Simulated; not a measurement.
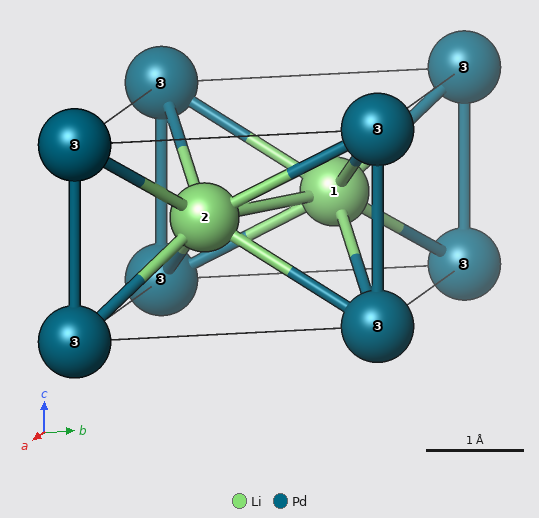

*The input geometry (ball-and-stick view of the cell of the calculation, seen slightly off an axis; atoms are numbered from 1 in the order of the input). An atom can appear more than once, as a periodic image.*

Near neighbours in the periodic cell (some may lie outside the picture): Li has 5 Li at 1.87 to 2.09 Å and 6 Pd at 2.14 Å; Pd has 12 Li at 2.14 Å and 2 Pd at 2.09 Å.

**Geometry relaxation of Li2Pd (part 1 of 3)**

System: Li2Pd (P6/mmm, 3 atoms in the cell).
Method: DFT, PBEsol, PAW with the program's default frozen-core files, scalar-relativistic, no spin polarisation.

The structure derives from an entry of the Crystallography Open Database. Its volume is 0.45 times that of the source entry. It belongs to a series of runs on one base structure; here: shape and atoms relaxed at 0.45 of the volume. Figures and captions count atoms from 1; the log counts them from 0 in places.

## Input
```yaml
crystal:
  lattice:
    - [3.2353584236, 0.0, 0.0]
    - [-1.6176792118, 2.8019025852, 0.0]
    - [0.0, 0.0, 2.0874268938]
  atoms:
    - { symbol: Li, position: [0.3333333333, 0.6666666667, 0.5] }
    - { symbol: Li, position: [0.6666666667, 0.3333333333, 0.5] }
    - { symbol: Pd, position: [0.0, 0.0, 0.0] }
kpoints:
  mp_grid: { grid: [10, 10, 13] }
scf:
  occupations: { method: fermi_dirac, width: 0.05 }
hamiltonian:
  xc: pbesol
  pseudopotentials: { kind: paw }
output:
  forces: true
  stress: true
relax:
  f_tol: 0.01
  max_steps: 30
  cell: { stress_tol: 0.66, fix: [volume] }
```

Run on 1 thread of Intel Xeon (Granite Rapids), 32 GiB of memory available, shared host.

Launched with:
```bash
dft run input.yaml --threads 1 --pin off --max-ram 3072MiB --backend cpu --events-out ev --progress --plain --runs-dir out
```

## What the program printed
```
Engine: dft, x86_64-unknown-linux-gnu
Pseudopotentials: kind: paw
Pseudopotential: Li, paw, valence charge 3, recommended cutoff 420 eV (normal), Li.paw
Pseudopotential: Pd, paw, valence charge 18, recommended cutoff 420 eV (normal), Pd.paw
Functional definition: PBEsol
  exchange = pbesol_x
  correlation = pbesol_c
Crystal: 3 atoms, lattice volume = 18.923 Å³
Basis set: ecut = 420 eV, 379 PW (Γ), exchange–correlation on 48×48×30 points (8 copies of the dense FFT grid, shifted against one another)
Bands: 16, of which v1, the nominal top of the filled ones, is band 12 counted from 1 (11 counted from 0)
Symmetry: 24 space group operations
Space group: P6/mmm (ITA 191), of the structure as read, at distance tolerance 2.7e-5 Å
k-points: 98 of 1300
Non-local potential: Li, projectors of the file, l = 0: 3, l = 1: 2, l = 2: 1
Non-local potential: Pd, projectors of the file, l = 0: 2, l = 1: 2, l = 2: 2, l = 3: 1
PAW form: soft (Blöchl's): semilocal exchange-correlation on the pseudo side does not see the compensation charge
PAW frozen core: Pd, regenerated for the run's functional, and the local potential with it (the file was generated under x = pbe(κ = 0.804, μ = 0.2195149727645171), c = pbe(β = 0.06672455060314922))
PAW one-centre angular grid: Li, 110 points (default); XC on 64 Gauss nodes
PAW one-centre angular grid: Pd, 590 points (default); XC on 64 Gauss nodes
Initial density: superposition of atomic densities (neutral atoms: chi_scale 0, normalization atom), corrected by the library's trained network
Initial wavefunctions: pseudopotential atomic-orbital guess
Functional: x = pbesol(κ = 0.804, μ = 0.12345679012345678), c = pbesol(β = 0.046)
SCF iter   1: F=—  HF=-7305.734587 eV  |F-HF|=—  |Δ(HF+E_count)|=         —  Δρ=1.94e-2  dr2=7.99e-2  ethr=1.77e-3  ⟨swp⟩=5.6  Hψ=7714  notcnv=0
preconditioner: auto → none  [metal: Δε(μ)=0.009 eV  Ē_g=13.284 eV  σ=0.050 eV  W_gap=0.04  n_scr=6 (ndim 8)  ℏωp=29.6 eV  f_vac=0.000  D(μ)=1.00/eV (n_scr^D=8)  sad-step TF]
SCF iter   2: F=—  HF=-7305.715981 eV  |F-HF|=—  |Δ(HF+E_count)|=   1.86e-2  Δρ=1.02e-2  dr2=2.04e-2  ethr=3.33e-4  ⟨swp⟩=2.0  Hψ=2691  notcnv=0  defer=6
SCF iter   3: F=—  HF=-7305.711362 eV  |F-HF|=—  |Δ(HF+E_count)|=   4.62e-3  Δρ=5.89e-3  dr2=6.89e-3  ethr=8.49e-5  ⟨swp⟩=2.1  Hψ=2752  notcnv=0  defer=7
SCF iter   4: F=—  HF=-7305.709663 eV  |F-HF|=—  |Δ(HF+E_count)|=   1.70e-3  Δρ=1.11e-3  dr2=1.87e-4  ethr=2.87e-5  ⟨swp⟩=2.0  Hψ=2482  notcnv=0  defer=7
SCF iter   5: F=—  HF=-7305.709640 eV  |F-HF|=—  |Δ(HF+E_count)|=   2.31e-5  Δρ=1.34e-4  dr2=1.80e-6  ethr=7.79e-7  ⟨swp⟩=2.6  Hψ=2572  notcnv=0  defer=7
SCF iter   6: F=—  HF=-7305.709653 eV  |F-HF|=—  |Δ(HF+E_count)|=   1.36e-5  Δρ=2.66e-5  dr2=1.26e-7  ethr=7.49e-9  ⟨swp⟩=2.2  Hψ=2730  notcnv=0  defer=7
SCF iter   7: F=-7305.709653 eV  HF=-7305.709653 eV  |F-HF|=7.46e-11  |Δ(HF+E_count)|=   4.06e-9  Δρ=1.45e-6  dr2=2.41e-10  ethr=4.17e-10  ⟨swp⟩=4.0  Hψ=4758  notcnv=0
SCF 1 converged in 7 iterations: F = -7305.709653 eV  dr2 = 2.41e-10
  greatest PAW one-centre occupation: 1.002 electrons in one spin orbital (limit 2), on the Li atom at site 1 (counted from 0), in its partial waves of l = 0
relax step   1: F+E_penalty+E_count = -7305.70965320 eV  Δ(F+E_penalty+E_count) = +0.000e0 eV  max|allowed force component| = 4.934e-17 eV/Å  Δτ_max = 0.0000 Å  P = +231.216 GPa  Ω = 18.923 Å³  fix = [volume]  reactions: volume +231.216 GPa  (7 SCF iters, dr2 threshold 1.00e-7 eV, accepted)
Basis set: ecut = 420 eV, 367 PW (Γ), exchange–correlation on 48×48×30 points (8 copies of the dense FFT grid, shifted against one another)
Initial density: handed on by an earlier stage of this run
Initial wavefunctions: those handed on with the density
iter 1 solved again at ethr=1.72e-4 eV; its pass at ethr=3.10e-3 eV (dr2=4.13e-2 eV) is discarded
SCF iter   1: F=—  HF=-7306.458444 eV  |F-HF|=—  |Δ(HF+E_count)|=         —  Δρ=1.44e-2  dr2=4.06e-2  ethr=1.72e-4  ⟨swp⟩=1.0  Hψ=9648  notcnv=0
preconditioner: auto → none  [metal: Δε(μ)=0.059 eV  Ē_g=13.347 eV  σ=0.050 eV  W_gap=0.29  n_scr=6 (ndim 8)  ℏωp=29.6 eV  f_vac=0.000  D(μ)=0.52/eV (n_scr^D=0)]
SCF iter   2: F=—  HF=-7306.440732 eV  |F-HF|=—  |Δ(HF+E_count)|=   1.77e-2  Δρ=5.79e-3  dr2=4.47e-3  ethr=1.69e-4  ⟨swp⟩=2.4  Hψ=2694  notcnv=0
SCF iter   3: F=—  HF=-7306.439751 eV  |F-HF|=—  |Δ(HF+E_count)|=   9.81e-4  Δρ=3.75e-3  dr2=2.60e-3  ethr=1.86e-5  ⟨swp⟩=2.0  Hψ=3176  notcnv=0
SCF iter   4: F=—  HF=-7306.439062 eV  |F-HF|=—  |Δ(HF+E_count)|=   6.89e-4  Δρ=8.05e-4  dr2=3.57e-5  ethr=1.08e-5  ⟨swp⟩=2.0  Hψ=2095  notcnv=0
SCF iter   5: F=—  HF=-7306.439064 eV  |F-HF|=—  |Δ(HF+E_count)|=   1.47e-6  Δρ=4.86e-5  dr2=1.97e-7  ethr=1.25e-9  ⟨swp⟩=3.5  Hψ=6685  notcnv=0
SCF iter   6: F=-7306.439064 eV  HF=-7306.439064 eV  |F-HF|=1.22e-9  |Δ(HF+E_count)|=   3.36e-8  Δρ=6.15e-6  dr2=3.40e-9  ethr=8.22e-10  ⟨swp⟩=2.1  Hψ=5593  notcnv=0
SCF 2 converged in 6 iterations: F = -7306.439064 eV  dr2 = 3.40e-9
relax step   2: F+E_penalty+E_count = -7306.43906390 eV  Δ(F+E_penalty+E_count) = -7.294e-1 eV  max|allowed force component| = 2.005e-17 eV/Å  Δτ_max = 0.0000 Å  P = +214.862 GPa  Ω = 18.923 Å³  energy of the carried Pulay correction = -2.111e-4 eV  fix = [volume]  reactions: volume +214.862 GPa  (6 SCF iters, dr2 threshold 3.00e-7 eV, accepted)
iter 1 solved again at ethr=3.81e-5 eV; its pass at ethr=3.10e-3 eV (dr2=9.14e-3 eV) is discarded
SCF iter   1: F=—  HF=-7306.841574 eV  |F-HF|=—  |Δ(HF+E_count)|=         —  Δρ=9.70e-3  dr2=8.78e-3  ethr=3.81e-5  ⟨swp⟩=1.1  Hψ=9689  notcnv=0
preconditioner: auto → none  [insulator: Δε(μ)=0.237 eV  Ē_g=13.211 eV  σ=0.050 eV  W_gap=0.57  n_scr=8 (ndim 8)  ℏωp=29.6 eV  f_vac=0.000  D(μ)=0.38/eV (n_scr^D=0)  ε∞_Penn≈6.0]
SCF iter   2: F=—  HF=-7306.839059 eV  |F-HF|=—  |Δ(HF+E_count)|=   2.51e-3  Δρ=4.41e-3  dr2=1.64e-3  ethr=3.66e-5  ⟨swp⟩=2.1  Hψ=2523  notcnv=0
SCF iter   3: F=—  HF=-7306.838829 eV  |F-HF|=—  |Δ(HF+E_count)|=   2.30e-4  Δρ=2.50e-3  dr2=7.03e-4  ethr=6.84e-6  ⟨swp⟩=2.0  Hψ=2203  notcnv=0
SCF iter   4: F=—  HF=-7306.838683 eV  |F-HF|=—  |Δ(HF+E_count)|=   1.46e-4  Δρ=5.49e-4  dr2=1.34e-5  ethr=2.93e-6  ⟨swp⟩=2.0  Hψ=2109  notcnv=0
SCF iter   5: F=—  HF=-7306.838667 eV  |F-HF|=—  |Δ(HF+E_count)|=   1.60e-5  Δρ=1.89e-5  dr2=3.37e-8  ethr=1.25e-9  ⟨swp⟩=3.2  Hψ=6704  notcnv=0
SCF iter   6: F=-7306.838667 eV  HF=-7306.838667 eV  |F-HF|=7.28e-11  |Δ(HF+E_count)|=   3.22e-9  Δρ=3.62e-6  dr2=7.11e-10  ethr=1.40e-10  ⟨swp⟩=2.0  Hψ=5116  notcnv=0
SCF 3 converged in 6 iterations: F = -7306.838667 eV  dr2 = 7.11e-10
relax step   3: F+E_penalty+E_count = -7306.83866669 eV  Δ(F+E_penalty+E_count) = -3.996e-1 eV  max|allowed force component| = 4.048e-18 eV/Å  Δτ_max = 0.0000 Å  P = +200.231 GPa  Ω = 18.923 Å³  energy of the carried Pulay correction = -4.280e-4 eV  fix = [volume]  reactions: volume +200.231 GPa  (6 SCF iters, dr2 threshold 3.00e-7 eV, accepted)
iter 1 solved again at ethr=6.75e-5 eV; its pass at ethr=3.10e-3 eV (dr2=1.62e-2 eV) is discarded
SCF iter   1: F=—  HF=-7306.973917 eV  |F-HF|=—  |Δ(HF+E_count)|=         —  Δρ=9.72e-3  dr2=1.58e-2  ethr=6.75e-5  ⟨swp⟩=1.0  Hψ=9752  notcnv=0
preconditioner: auto → none  [metal: Δε(μ)=0.033 eV  Ē_g=13.131 eV  σ=0.050 eV  W_gap=0.16  n_scr=8 (ndim 8)  ℏωp=29.6 eV  f_vac=0.000  D(μ)=0.83/eV (n_scr^D=8)]
SCF iter   2: F=—  HF=-7306.967850 eV  |F-HF|=—  |Δ(HF+E_count)|=   6.07e-3  Δρ=3.56e-3  dr2=1.21e-3  ethr=6.58e-5  ⟨swp⟩=2.0  Hψ=2493  notcnv=0
SCF iter   3: F=—  HF=-7306.967683 eV  |F-HF|=—  |Δ(HF+E_count)|=   1.67e-4  Δρ=2.19e-3  dr2=7.34e-4  ethr=5.04e-6  ⟨swp⟩=2.0  Hψ=2538  notcnv=0
SCF iter   4: F=—  HF=-7306.967508 eV  |F-HF|=—  |Δ(HF+E_count)|=   1.75e-4  Δρ=7.93e-4  dr2=2.42e-5  ethr=3.06e-6  ⟨swp⟩=2.0  Hψ=2110  notcnv=0
SCF iter   5: F=—  HF=-7306.967485 eV  |F-HF|=—  |Δ(HF+E_count)|=   2.28e-5  Δρ=3.91e-5  dr2=9.74e-8  ethr=1.25e-9  ⟨swp⟩=4.0  Hψ=6822  notcnv=0
SCF iter   6: F=-7306.967485 eV  HF=-7306.967485 eV  |F-HF|=4.91e-11  |Δ(HF+E_count)|=   2.06e-8  Δρ=2.81e-6  dr2=4.00e-10  ethr=4.06e-10  ⟨swp⟩=2.5  Hψ=4835  notcnv=0
SCF 4 converged in 6 iterations: F = -7306.967485 eV  dr2 = 4.00e-10
relax step   4: F+E_penalty+E_count = -7306.96748544 eV  Δ(F+E_penalty+E_count) = -1.288e-1 eV  max|allowed force component| = 6.708e-17 eV/Å  Δτ_max = 0.0000 Å  P = +191.887 GPa  Ω = 18.923 Å³  energy of the carried Pulay correction = -6.107e-4 eV  fix = [volume]  reactions: volume +191.887 GPa  (6 SCF iters, dr2 threshold 3.00e-7 eV, accepted)
Basis set: ecut = 420 eV, 357 PW (Γ), exchange–correlation on 48×48×30 points (8 copies of the dense FFT grid, shifted against one another)
iter 1 solved again at ethr=4.76e-5 eV; its pass at ethr=3.10e-3 eV (dr2=1.14e-2 eV) is discarded
SCF iter   1: F=—  HF=-7307.013856 eV  |F-HF|=—  |Δ(HF+E_count)|=         —  Δρ=7.55e-3  dr2=1.12e-2  ethr=4.76e-5  ⟨swp⟩=1.0  Hψ=9868  notcnv=0
preconditioner: auto → none  [metal: Δε(μ)=0.026 eV  Ē_g=13.049 eV  σ=0.050 eV  W_gap=0.13  n_scr=8 (ndim 8)  ℏωp=29.6 eV  f_vac=0.000  D(μ)=0.47/eV (n_scr^D=0)]
SCF iter   2: F=—  HF=-7307.009127 eV  |F-HF|=—  |Δ(HF+E_count)|=   4.73e-3  Δρ=2.49e-3  dr2=7.22e-4  ethr=4.67e-5  ⟨swp⟩=2.1  Hψ=2400  notcnv=0
SCF iter   3: F=—  HF=-7307.008935 eV  |F-HF|=—  |Δ(HF+E_count)|=   1.92e-4  Δρ=1.38e-3  dr2=3.02e-4  ethr=3.01e-6  ⟨swp⟩=2.0  Hψ=2336  notcnv=0
SCF iter   4: F=—  HF=-7307.008863 eV  |F-HF|=—  |Δ(HF+E_count)|=   7.21e-5  Δρ=5.22e-4  dr2=1.09e-5  ethr=1.26e-6  ⟨swp⟩=2.0  Hψ=2124  notcnv=0
SCF iter   5: F=—  HF=-7307.008861 eV  |F-HF|=—  |Δ(HF+E_count)|=   2.09e-6  Δρ=3.41e-5  dr2=6.62e-8  ethr=1.25e-9  ⟨swp⟩=3.6  Hψ=6929  notcnv=0
SCF iter   6: F=-7307.008861 eV  HF=-7307.008861 eV  |F-HF|=4.55e-11  |Δ(HF+E_count)|=   1.51e-8  Δρ=2.92e-6  dr2=5.66e-10  ethr=2.76e-10  ⟨swp⟩=2.7  Hψ=4874  notcnv=0
SCF 5 converged in 6 iterations: F = -7307.008861 eV  dr2 = 5.66e-10
relax step   5: F+E_penalty+E_count = -7307.00886078 eV  Δ(F+E_penalty+E_count) = -4.138e-2 eV  max|allowed force component| = 1.110e-16 eV/Å  Δτ_max = 0.0000 Å  P = +187.299 GPa  Ω = 18.923 Å³  energy of the carried Pulay correction = -7.348e-4 eV  fix = [volume]  reactions: volume +187.299 GPa  (6 SCF iters, dr2 threshold 3.00e-7 eV, accepted)
Basis set: ecut = 420 eV, 369 PW (Γ), exchange–correlation on 48×48×30 points (8 copies of the dense FFT grid, shifted against one another)
iter 1 solved again at ethr=6.13e-5 eV; its pass at ethr=3.10e-3 eV (dr2=1.47e-2 eV) is discarded
SCF iter   1: F=—  HF=-7307.033036 eV  |F-HF|=—  |Δ(HF+E_count)|=         —  Δρ=9.50e-3  dr2=1.44e-2  ethr=6.13e-5  ⟨swp⟩=1.6  Hψ=10100  notcnv=0
preconditioner: auto → none  [metal: Δε(μ)=0.018 eV  Ē_g=12.946 eV  σ=0.050 eV  W_gap=0.09  n_scr=8 (ndim 8)  ℏωp=29.6 eV  f_vac=0.000  D(μ)=0.34/eV (n_scr^D=0)]
SCF iter   2: F=—  HF=-7307.027061 eV  |F-HF|=—  |Δ(HF+E_count)|=   5.97e-3  Δρ=3.55e-3  dr2=1.06e-3  ethr=5.99e-5  ⟨swp⟩=2.1  Hψ=2477  notcnv=0
SCF iter   3: F=—  HF=-7307.026723 eV  |F-HF|=—  |Δ(HF+E_count)|=   3.38e-4  Δρ=8.58e-4  dr2=3.18e-5  ethr=4.43e-6  ⟨swp⟩=2.3  Hψ=2516  notcnv=0
SCF iter   4: F=—  HF=-7307.026798 eV  |F-HF|=—  |Δ(HF+E_count)|=   7.51e-5  Δρ=1.33e-4  dr2=1.90e-6  ethr=1.33e-7  ⟨swp⟩=2.1  Hψ=2164  notcnv=0
iter 5 did not close the SCF: its close was put off for the readings that it lacked (scf_convergence_deferred on its scf_iter line)
SCF iter   5: F=-7307.026798 eV  HF=-7307.026798 eV  |F-HF|=5.55e-10  |Δ(HF+E_count)|=   3.56e-7  Δρ=1.03e-5  dr2=5.98e-9  ethr=7.91e-9  ⟨swp⟩=2.2  Hψ=2418  notcnv=0
SCF iter   6: F=-7307.026798 eV  HF=-7307.026798 eV  |F-HF|=3.64e-12  |Δ(HF+E_count)|=  4.38e-10  Δρ=8.22e-7  dr2=3.39e-11  ethr=2.49e-11  ⟨swp⟩=2.1  Hψ=5435  notcnv=0
SCF 6 converged in 6 iterations: F = -7307.026798 eV  dr2 = 3.39e-11
relax step   6: F+E_penalty+E_count = -7307.02679773 eV  Δ(F+E_penalty+E_count) = -1.794e-2 eV  max|allowed force component| = 1.542e-16 eV/Å  Δτ_max = 0.0000 Å  P = +181.638 GPa  Ω = 18.923 Å³  energy of the carried Pulay correction = -9.147e-4 eV  fix = [volume]  reactions: volume +181.638 GPa  (6 SCF iters, dr2 threshold 3.00e-7 eV, accepted)
iter 1 solved again at ethr=1.20e-6 eV; its pass at ethr=3.10e-3 eV (dr2=2.89e-4 eV) is discarded
SCF iter   1: F=—  HF=-7307.027442 eV  |F-HF|=—  |Δ(HF+E_count)|=         —  Δρ=1.66e-3  dr2=3.09e-4  ethr=1.20e-6  ⟨swp⟩=2.1  Hψ=10386  notcnv=0
preconditioner: auto → none  [metal: Δε(μ)=0.073 eV  Ē_g=12.970 eV  σ=0.050 eV  W_gap=0.33  n_scr=8 (ndim 8)  ℏωp=29.6 eV  f_vac=0.000  D(μ)=0.32/eV (n_scr^D=0)]
SCF iter   2: F=—  HF=-7307.027329 eV  |F-HF|=—  |Δ(HF+E_count)|=   1.14e-4  Δρ=7.02e-4  dr2=2.89e-5  ethr=1.20e-6  ⟨swp⟩=2.6  Hψ=2381  notcnv=0
SCF iter   3: F=—  HF=-7307.027386 eV  |F-HF|=—  |Δ(HF+E_count)|=   5.76e-5  Δρ=1.67e-4  dr2=1.22e-6  ethr=1.20e-7  ⟨swp⟩=2.4  Hψ=2458  notcnv=0
iter 4 did not close the SCF: its close was put off for the readings that it lacked (scf_convergence_deferred on its scf_iter line)
SCF iter   4: F=-7307.027386 eV  HF=-7307.027386 eV  |F-HF|=5.26e-8  |Δ(HF+E_count)|=   7.57e-8  Δρ=2.39e-5  dr2=6.71e-8  ethr=5.08e-9  ⟨swp⟩=1.4  Hψ=1776  notcnv=0
iter 5 did not close the SCF: its close was put off for the readings that it lacked (scf_convergence_deferred on its scf_iter line)
SCF iter   5: F=-7307.027386 eV  HF=-7307.027386 eV  |F-HF|=1.02e-10  |Δ(HF+E_count)|=   1.57e-8  Δρ=2.00e-6  dr2=2.55e-10  ethr=2.80e-10  ⟨swp⟩=2.2  Hψ=2496  notcnv=0
SCF iter   6: F=-7307.027386 eV  HF=-7307.027386 eV  |F-HF|=9.09e-12  |Δ(HF+E_count)|=  6.73e-11  Δρ=3.05e-7  dr2=1.15e-11  ethr=1.06e-12  ⟨swp⟩=1.2  Hψ=4687  notcnv=0
SCF 7 converged in 6 iterations: F = -7307.027386 eV  dr2 = 1.15e-11
relax step   7: F+E_penalty+E_count = -7307.02738617 eV  Δ(F+E_penalty+E_count) = -5.884e-4 eV  max|allowed force component| = 1.511e-16 eV/Å  Δτ_max = 0.0000 Å  P = +182.708 GPa  Ω = 18.923 Å³  energy of the carried Pulay correction = -8.794e-4 eV  fix = [volume]  reactions: volume +182.708 GPa  (6 SCF iters, dr2 threshold 3.00e-7 eV, accepted)
iter 1 solved again at ethr=2.41e-7 eV; its pass at ethr=3.10e-3 eV (dr2=5.79e-5 eV) is discarded
SCF iter   1: F=—  HF=-7307.027443 eV  |F-HF|=—  |Δ(HF+E_count)|=         —  Δρ=5.17e-4  dr2=3.14e-5  ethr=2.41e-7  ⟨swp⟩=2.2  Hψ=9255  notcnv=0
preconditioner: auto → none  [metal: Δε(μ)=0.063 eV  Ē_g=12.964 eV  σ=0.050 eV  W_gap=0.30  n_scr=8 (ndim 8)  ℏωp=29.6 eV  f_vac=0.000  D(μ)=0.31/eV (n_scr^D=0)]
SCF iter   2: F=—  HF=-7307.027500 eV  |F-HF|=—  |Δ(HF+E_count)|=   5.69e-5  Δρ=2.17e-4  dr2=2.89e-6  ethr=1.31e-7  ⟨swp⟩=2.5  Hψ=2322  notcnv=0
iter 3 did not close the SCF: its close was put off for the readings that it lacked (scf_convergence_deferred on its scf_iter line)
SCF iter   3: F=-7307.027499 eV  HF=-7307.027499 eV  |F-HF|=3.62e-9  |Δ(HF+E_count)|=   7.17e-7  Δρ=5.19e-5  dr2=1.20e-7  ethr=1.20e-8  ⟨swp⟩=2.6  Hψ=2537  notcnv=0
iter 4 did not close the SCF: its close was put off for the readings that it lacked (scf_convergence_deferred on its scf_iter line)
SCF iter   4: F=-7307.027499 eV  HF=-7307.027499 eV  |F-HF|=5.09e-9  |Δ(HF+E_count)|=   4.28e-9  Δρ=8.27e-6  dr2=7.14e-9  ethr=5.01e-10  ⟨swp⟩=2.2  Hψ=2447  notcnv=0
iter 5 did not close the SCF: its close was put off for the readings that it lacked (scf_convergence_deferred on its scf_iter line)
SCF iter   5: F=-7307.027499 eV  HF=-7307.027499 eV  |F-HF|=7.28e-12  |Δ(HF+E_count)|=   1.30e-9  Δρ=5.83e-7  dr2=2.29e-11  ethr=2.98e-11  ⟨swp⟩=2.2  Hψ=2345  notcnv=0
SCF iter   6: F=-7307.027499 eV  HF=-7307.027499 eV  |F-HF|=1.82e-12  |Δ(HF+E_count)|=  5.46e-12  Δρ=9.25e-8  dr2=1.02e-12  ethr=1.00e-12  ⟨swp⟩=1.6  Hψ=3752  notcnv=0
SCF 8 converged in 6 iterations: F = -7307.027499 eV  dr2 = 1.02e-12
relax step   8: F+E_penalty+E_count = -7307.02749946 eV  Δ(F+E_penalty+E_count) = -1.133e-4 eV  max|allowed force component| = 1.480e-16 eV/Å  Δτ_max = 0.0000 Å  P = +182.372 GPa  Ω = 18.923 Å³  energy of the carried Pulay correction = -8.904e-4 eV  fix = [volume]  reactions: volume +182.372 GPa  (6 SCF iters, dr2 threshold 3.00e-7 eV, accepted)
Basis set: ecut = 420 eV, 369 PW (Γ), exchange–correlation on 40×40×36 points (8 copies of the dense FFT grid, shifted against one another)
Initial wavefunctions: pseudopotential atomic-orbital guess (no wavefunctions were taken with the density)
iter 1 solved again at ethr=5.77e-7 eV; its pass at ethr=3.10e-3 eV (dr2=1.39e-4 eV) is discarded
```

Cost: the run behind this (3 atoms in its input) took 12 s on one thread of Intel Xeon 6975P-C (Granite Rapids). The machine was shared, and the program was a development build.
